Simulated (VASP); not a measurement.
# Y3B: a set of VASP runs, part 4 of 6

Aim: see what Y3B gives as the level of theory, the job and the settings change. The cell is invented: it takes the structure of a Materials Project entry for GdY3 (space group 221 there), with some of its atoms replaced by other elements, volume scaled by an estimate. It may not be a known or stable phase.

VASP 6.6.1, plane waves and PAW; the level of theory is named at each step.

Still holding for the runs below: The k-mesh is coarse for a metal.

So far, bulk modulus (GPa): step 13 (fit for BLYP) 51.4.

## Step 14: Full relaxation (optB88-vdW, through ASE)

This step: optB88-vdW, spin-polarised from a ferrimagnetic start; plane waves and PAW (Y_sv, B); invented cell (VASP 6.6.1).

Properties are meant for the cell that this level of theory prefers, so cell and atoms are relaxed first (ISIF = 3) until forces and stress are small; EDIFFG sets the threshold. optB88-vdW pairs nonlocal correlation with a B88-type exchange refitted to the binding of molecular dimers. LUSE_VDW switches on a nonlocal correlation term for dispersion.

File run.py:

```python
import numpy as np
from ase.calculators.vasp import Vasp
from ase.io import read

atoms = read('Y3B.cif')

calc = Vasp(
    pp='PBE',
    prec='Accurate',
    encut=420,
    ediff=1e-06,
    nelm=100,
    ismear=0,
    sigma=0.05,
    lreal=False,
    algo='Normal',
    gga='BO',
    aggac=0.0,
    luse_vdw=True,
    param1=0.1833333333,
    param2=0.22,
    lasph=True,
    nbands=26,
    ispin=2,
    lmaxmix=4,
    lorbit=11,
    lwave=False,
    lcharg=False,
    kpar=2,
    ibrion=2,
    nsw=60,
    isif=3,
    ediffg=-0.01,
    pp_version='64',
    setups={'Y': '_sv', 'B': ''},
    kpts=(5, 5, 5),
    gamma=True,
    txt='vasp.out',
    magmom=[0.5, -0.5, 0.5, 0.0],
)
atoms.calc = calc

print("energy (eV):", round(atoms.get_potential_energy(), 6))
print("Fermi level (eV):", round(calc.get_fermi_level(), 4))
print("forces (eV/A):")
print(np.round(atoms.get_forces(), 4))
print("stress (GPa, Voigt, tension positive):", np.round(atoms.get_stress() * 160.21766, 3))
print("magnetic moment (muB):", round(atoms.get_magnetic_moment(), 3))
print("cell (A, degrees):", np.round(atoms.cell.cellpar(), 4))
print("volume (A^3):", round(atoms.get_volume(), 4))
print("positions:")
print(np.round(atoms.get_scaled_positions(), 5))
```

File Y3B.cif:

```cif
data_Y3B
_cell_length_a 4.49416422
_cell_length_b 4.49416422
_cell_length_c 4.49416422
_cell_angle_alpha 90.00000000
_cell_angle_beta 90.00000000
_cell_angle_gamma 90.00000000
_space_group_name_H-M_alt 'P1'
_space_group_name_Hall 'P 1'
_space_group_IT_number 1
loop_
_space_group_symop_operation_xyz
'x,y,z'
loop_
_atom_site_label
_atom_site_type_symbol
_atom_site_symmetry_multiplicity
_atom_site_Wyckoff_symbol
_atom_site_fract_x
_atom_site_fract_y
_atom_site_fract_z
_atom_site_occupancy
Y1 Y 1 a 0.5000000000 0.0000000000 0.5000000000 1
Y2 Y 1 a 0.0000000000 0.5000000000 0.5000000000 1
Y3 Y 1 a 0.5000000000 0.5000000000 0.0000000000 1
B1 B 1 a 0.0000000000 0.0000000000 0.0000000000 1
```

Potentials, in the order of the species: Y_sv and B (PBE family, release 64).

Command:

```bash
> export ASE_VASP_COMMAND="mpirun -np 2 vasp_std"
> python run.py
```

The program printed:

```text
energy (eV): -15.982952
Fermi level (eV): 4.0085
forces (eV/A):
[[ 0.  0.  0.]
 [-0. -0.  0.]
 [-0. -0.  0.]
 [-0. -0.  0.]]
stress (GPa, Voigt, tension positive): [-0.003 -0.003 -0.003  0.     0.    -0.   ]
magnetic moment (muB): 0.0
cell (A, degrees): [ 4.4662  4.4662  4.4662 90.     90.     90.    ]
volume (A^3): 89.0861
positions:
[[0.5 0.  0.5]
 [0.  0.5 0.5]
 [0.5 0.5 0. ]
 [0.  0.  0. ]]
```

Wall time 1.8 min (2 MPI ranks of Intel Xeon 6975P-C (Granite Rapids), shared host); peak memory 0.82 GiB.

ASE turned this into the INCAR:

```
AGGAC = 0.000000
ENCUT = 420.000000
PARAM1 = 0.183333
PARAM2 = 0.220000
SIGMA = 0.050000
EDIFF = 1.00e-06
EDIFFG = -1.00e-02
ALGO = Normal
GGA = BO
PREC = Accurate
IBRION = 2
ISIF = 3
ISMEAR = 0
ISPIN = 2
KPAR = 2
LMAXMIX = 4
LORBIT = 11
NBANDS = 26
NELM = 100
NSW = 60
MAGMOM = 1*0.5000 1*-0.5000 1*0.5000 1*0.0000
LASPH = .TRUE.
LCHARG = .FALSE.
LUSE_VDW = .TRUE.
LWAVE = .FALSE.
LREAL = .FALSE.
```

ASE turned this into the KPOINTS:

```
KPOINTS created by Atomic Simulation Environment
0
Gamma
5 5 5
0 0 0
```

vasp.out:

```text
[banner, memory and clock lines left out]
running    2 mpi-ranks, on    1 nodes
 distrk:  each k-point on    1 cores,    2 groups
 distr:  one band on    1 cores,    1 groups

 POSCAR found type information on POSCAR Y B
 POSCAR found :  2 types and       4 ions
|                                                                             |
|               ----> ADVICE to this user running VASP <----                  |
|                                                                             |
|     You have switched on vdW-DFT.                                           |
|     This routine was written and supplied by Jiri Klimes. We recommend      |
|     that you carefully read and cite the following publications:            |
|       J. Klimes, D.R. Bowler, A. Michelides                                 |
|          J. Phys.: Cond Matt. 22 022201 (2010)                              |
|       J. Klimes, D.R. Bowler, A. Michelides                                 |
|          Phys. Rev. B. 83, 195131 (2011)                                    |
|     and references therein.                                                 |
|                                                                             |

 [... a notice as in an earlier step ...]

 LDA part: xc-table for (Slater+PW92), standard interpolation
 POSCAR, INCAR and KPOINTS ok, starting setup
 FFT: planning ... GRIDC
 FFT: planning ... GRID_SOFT
 FFT: planning ... GRID
 WAVECAR not read
 entering main loop
       N       E                     dE             d eps       ncg     rms          rms(c)
DAV:   1     0.161903437382E+03    0.16190E+03   -0.16134E+04  1872   0.115E+03
DAV:   2    -0.148627772662E+01   -0.16339E+03   -0.15891E+03  2178   0.284E+02
DAV:   3    -0.168659032377E+02   -0.15380E+02   -0.15038E+02  3416   0.508E+01
DAV:   4    -0.174879309587E+02   -0.62203E+00   -0.61858E+00  2560   0.110E+01
DAV:   5    -0.175021540682E+02   -0.14223E-01   -0.14216E-01  2902   0.156E+00    0.380E+01
DAV:   6    -0.159994733835E+02    0.15027E+01   -0.10507E+01  2396   0.935E+00    0.285E+01
DAV:   7    -0.159510807779E+02    0.48393E-01   -0.15341E+00  2786   0.445E+00    0.128E+01
DAV:   8    -0.159823399158E+02   -0.31259E-01   -0.15447E-01  2584   0.214E+00    0.245E+00
DAV:   9    -0.159796887515E+02    0.26512E-02   -0.33285E-02  2768   0.703E-01    0.107E+00
DAV:  10    -0.159783230398E+02    0.13657E-02   -0.94958E-03  2478   0.559E-01    0.284E-01
DAV:  11    -0.159781821585E+02    0.14088E-03   -0.18556E-03  2736   0.217E-01    0.928E-02
DAV:  12    -0.159781513312E+02    0.30827E-04   -0.67762E-04  2782   0.932E-02    0.539E-02
DAV:  13    -0.159781348860E+02    0.16445E-04   -0.74408E-05  2774   0.374E-02    0.157E-02
DAV:  14    -0.159781338742E+02    0.10118E-05   -0.13551E-05  2508   0.142E-02    0.724E-03
DAV:  15    -0.159781347377E+02   -0.86351E-06   -0.10742E-06  1538   0.599E-03
   1 F= -.15978135E+02 E0= -.15977107E+02  d E =-.159781E+02  mag=     0.0001
 curvature:   0.00 expect dE= 0.000E+00 dE for cont linesearch  0.000E+00
 trial: gam= 0.00000 g(F)=  0.000E+00 g(S)=  0.130E-01 ort = 0.000E+00 (trialstep = 0.100E+01)
 search vector abs. value=  0.130E-01
 bond charge predicted
       N       E                     dE             d eps       ncg     rms          rms(c)
DAV:   1    -0.161105554493E+02   -0.13242E+00   -0.24886E+00  2746   0.852E+00    0.281E+00
DAV:   2    -0.160006919775E+02    0.10986E+00   -0.34476E-01  2478   0.308E+00    0.125E+00
DAV:   3    -0.159744266649E+02    0.26265E-01   -0.14865E-01  2698   0.161E+00    0.573E-01
DAV:   4    -0.159789188450E+02   -0.44922E-02   -0.15726E-02  2668   0.410E-01    0.570E-01
DAV:   5    -0.159812796442E+02   -0.23608E-02   -0.19732E-03  2958   0.149E-01    0.288E-01
DAV:   6    -0.159831850683E+02   -0.19054E-02   -0.25986E-03  3194   0.151E-01    0.101E-01
DAV:   7    -0.159835498320E+02   -0.36476E-03   -0.43288E-04  2896   0.813E-02    0.357E-02
DAV:   8    -0.159835973125E+02   -0.47481E-04   -0.11190E-04  3048   0.343E-02    0.132E-02
DAV:   9    -0.159835993344E+02   -0.20220E-05   -0.52185E-06  2398   0.800E-03    0.961E-03
DAV:  10    -0.159836005409E+02   -0.12065E-05   -0.17790E-06  2052   0.708E-03    0.398E-03
DAV:  11    -0.159836005965E+02   -0.55580E-07   -0.33763E-07  1166   0.256E-03
   2 F= -.15983601E+02 E0= -.15982821E+02  d E =-.546586E-02  mag=    -0.0000
 trial-energy change:   -0.005466  1 .order   -0.005458   -0.013045    0.002129
 step:   0.8597(harm=  0.8597)  dis= 0.00000  next Energy=   -15.983742 (dE=-0.561E-02)
 bond charge predicted
       N       E                     dE             d eps       ncg     rms          rms(c)
DAV:   1    -0.159862727425E+02   -0.26722E-02   -0.49064E-02  2756   0.119E+00    0.400E-01
DAV:   2    -0.159840943117E+02    0.21784E-02   -0.71136E-03  2464   0.442E-01    0.180E-01
DAV:   3    -0.159835760767E+02    0.51824E-03   -0.30442E-03  2740   0.228E-01    0.833E-02
DAV:   4    -0.159836656274E+02   -0.89551E-04   -0.27953E-04  2788   0.575E-02    0.812E-02
DAV:   5    -0.159837253125E+02   -0.59685E-04   -0.57103E-05  3036   0.251E-02    0.293E-02
DAV:   6    -0.159837520121E+02   -0.26700E-04   -0.45518E-05  3274   0.200E-02    0.126E-02
DAV:   7    -0.159837560629E+02   -0.40508E-05   -0.30042E-06  2302   0.760E-03    0.815E-03
DAV:   8    -0.159837581691E+02   -0.21063E-05   -0.47986E-06  2528   0.756E-03    0.878E-04
DAV:   9    -0.159837582098E+02   -0.40654E-07   -0.29350E-07  1090   0.258E-03
   3 F= -.15983758E+02 E0= -.15982952E+02  d E =-.562347E-02  mag=    -0.0000
 curvature:  -0.43 expect dE=-0.371E-07 dE for cont linesearch -0.371E-07
 trial: gam= 0.00000 g(F)=  0.787E-64 g(S)=  0.862E-07 ort =-0.335E-04 (trialstep = 0.972E+00)
 search vector abs. value=  0.863E-07
 reached required accuracy - stopping structural energy minimisation
```

From OUTCAR (step 14):

```text
   k-points           NKPTS =     18   k-points in BZ     NKDIM =     18   number of bands    NBANDS=     26

   NELECT =      36.0000    total number of electrons

 E-fermi :   4.0085

 spin component 1
 k-point     1 :       0.0000    0.0000    0.0000
  band No.  band energies     occupation
    ...
     15       3.0093      1.00000
     16       3.0093      1.00000
     17       3.1449      1.00000
     18       3.1449      1.00000
     19       3.1449      1.00000
     20       4.5562      0.00000
     21       4.5562      0.00000
     22       4.5562      0.00000
     23       6.8791      0.00000
     24       7.7064      0.00000
    ...

 k-point     2 :       0.2000    0.0000    0.0000
  band No.  band energies     occupation
    ...
     15       2.3322      1.00000
     16       3.1300      1.00000
     17       3.1300      1.00000
     18       3.2903      1.00000
     19       3.4575      1.00000
     20       4.6595      0.00000
     21       4.6595      0.00000
     22       4.7370      0.00000
     23       7.2525      0.00000
     24       7.6261      0.00000
    ...

Total vdW correction in eV:      4.7239593

  Total        0.0015584      0.0015360      0.0015360     -0.0000000      0.0000000     -0.0000000
  in kB        0.0280273      0.0276238      0.0276238     -0.0000000      0.0000000     -0.0000000
  external PRESSURE =       0.0277583 kB  Pullay stress =       0.0000000 kB

 POSITION                                       TOTAL-FORCE (eV/Angst)
 -----------------------------------------------------------------------------------
      2.23309      0.00000      2.23309         0.000000      0.000000      0.000000
      0.00000      2.23309      2.23309        -0.000000     -0.000000      0.000000
      2.23309      2.23309      0.00000        -0.000000     -0.000000      0.000000
      0.00000      0.00000      0.00000        -0.000000     -0.000000      0.000000
 -----------------------------------------------------------------------------------
    total drift:                                0.000000      0.000000     -0.000000

  FREE ENERGIE OF THE ION-ELECTRON SYSTEM (eV)
  ---------------------------------------------------
  free  energy   TOTEN  =       -15.9837582098 eV

  energy  without entropy=      -15.9821451575  energy(sigma->0) =      -15.98295168

Total vdW correction in eV:      4.7239613

 magnetization (x)
# of ion       s       p       d       f       tot
--------------------------------------------------
    1       -0.000  -0.000   0.000  -0.000  -0.000
    2       -0.000   0.000   0.000   0.000  -0.000
    3       -0.000  -0.000   0.000  -0.000  -0.000
    4        0.000   0.000   0.000   0.000   0.000
--------------------------------------------------
tot         -0.000   0.000   0.000  -0.000  -0.000

[... 5 parts as in an earlier step ...]

[... 14 further parts left out ...]
```

CONTCAR:

```
Y  B
   1.00000000000000
     4.4661832084177320    0.0000000000000000    0.0000000000000000
     0.0000000000000000    4.4661850215493129   -0.0000000000000000
     0.0000000000000000    0.0000000000000000    4.4661850215493129
  Y               B
     3     1
Direct
     0.5000000000000000    0.0000000000000000    0.5000000000000000
     0.0000000000000000    0.5000000000000000    0.5000000000000000
     0.5000000000000000    0.5000000000000000    0.0000000000000000
     0.0000000000000000    0.0000000000000000    0.0000000000000000
```

The run keeps the 16 symmetry operations of its start, so it cannot find a distortion of lower symmetry.

Relaxation path:

```
step  energy less that of the first step (eV)  largest force (eV/Å)  pressure (GPa)  volume (Å³)
   1                                   0.0000                0.0000           -1.06        90.77
   2                                  -0.0055                0.0000            0.18        88.81
   3                                  -0.0056                0.0000            0.00        89.09
```

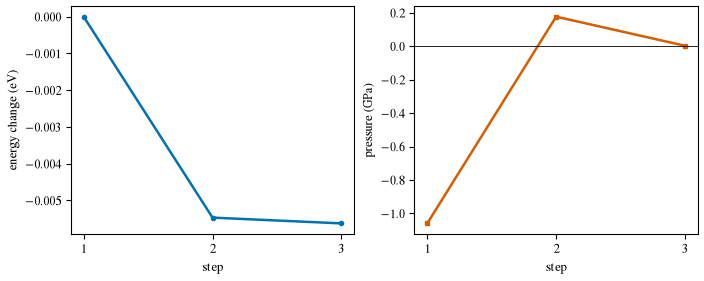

Energy and pressure along the relaxation.

```
conventional cell, symmetrised  before  after  change
                         a (Å)   4.494  4.466  -0.6 %
                         b (Å)   4.494  4.466  -0.6 %
                         c (Å)   4.494  4.466  -0.6 %
              volume (Å³/atom)   22.69  22.27  -1.9 %
```

Final coordinates:

```cif
data_structure
_symmetry_space_group_name_H-M 'P 1'
_symmetry_Int_Tables_number 1
_cell_length_a 4.4662
_cell_length_b 4.4662
_cell_length_c 4.4662
_cell_angle_alpha 90.000
_cell_angle_beta 90.000
_cell_angle_gamma 90.000
_cell_volume 89.09
loop_
_atom_site_label
_atom_site_type_symbol
_atom_site_fract_x
_atom_site_fract_y
_atom_site_fract_z
_atom_site_occupancy
Y1 Y 0.50000 0.00000 0.50000 1
Y2 Y 0.00000 0.50000 0.50000 1
Y3 Y 0.50000 0.50000 0.00000 1
B4 B 0.00000 0.00000 0.00000 1
```

Numbers from this step:

| Item | Value |
| --- | --- |
| irreducible k-points | 18 |
| symmetry operations | 16 |
| free energy (TOTEN) | -15.98 eV |
| energy at zero smearing | -15.98 eV |
| Fermi energy | 4.008 eV |
| pressure | 0.002776 GPa |
| SCF cycles over all ionic steps | 35 |

It ends with forces that vanish by symmetry and a pressure of 0.00 GPa.

[end of part 4 of 6]

[Lines on the potential files, build, host, timing and source positions are cut from VASP's logs without a mark.]

[Logs are printed without paths, hosts, clocks, repeated set-up lines and the standing remarks that a program may print on its own settings, such as how far it seeks lower states.]

[Hosts, paths, dates, database ids (printed as entryN), source tags and the programs' standing remarks are cut or masked in the printed files.]

[A measured line is paired with the nearest computed mode of its activity, which favours agreement.]

[In band tables of VASP the shares of atoms and orbitals are scaled to a sum of 1 inside the atoms' spheres.]
